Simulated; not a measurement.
# Vibrational modes of SrMn₂As₂

SrMn₂As₂, trigonal, space group P3̄m1 (No. 164), a = 4.113 Å and c = 7.177 Å. The arrows show how the atoms move in three of the vibrations at the zone centre; half a period later all arrows turn round. Modes computed with PBEsol by linear response, at the computed lattice constants.

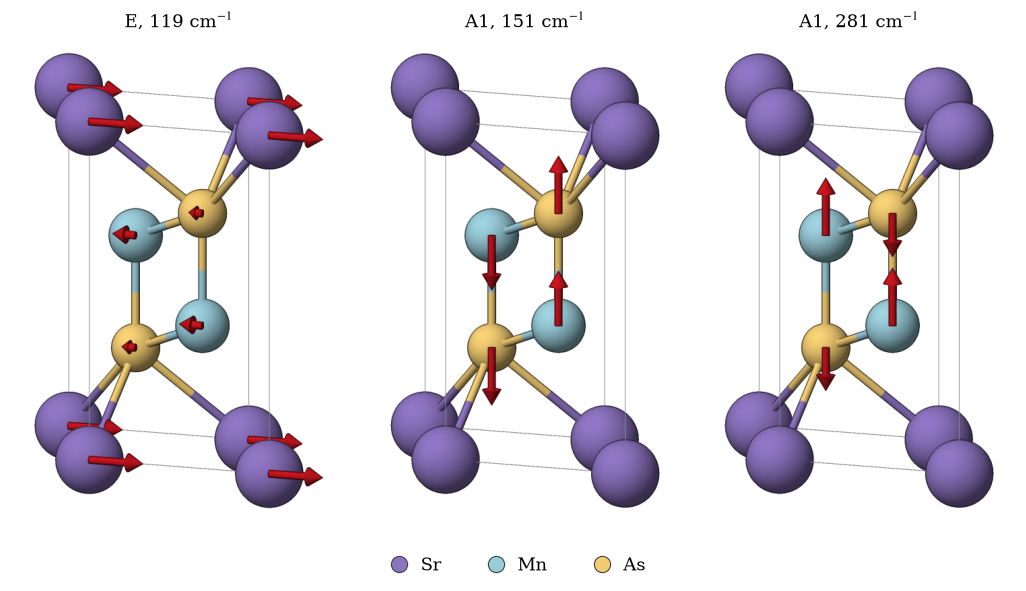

The E mode at 119 cm⁻¹ is twofold, so the motion can also point elsewhere; in it Sr has 74 % of the kinetic energy. The A1 mode at 151 cm⁻¹: only Mn and As atoms move. The A1 mode at 281 cm⁻¹: Mn has 56 % of the kinetic energy.

The run is spin-polarised and antiferromagnetic; other magnetic orders weren't compared here.

Measured cost: 16 s on 1 × NVIDIA GB200 (shared by up to 2 runs) with 16 threads of Arm Neoverse V2, shared host (DFPT phonons, PBEsol, spin-polarised, SrMn2As2, 5 atoms, k-mesh 12×12×6, cutoff 420 eV).
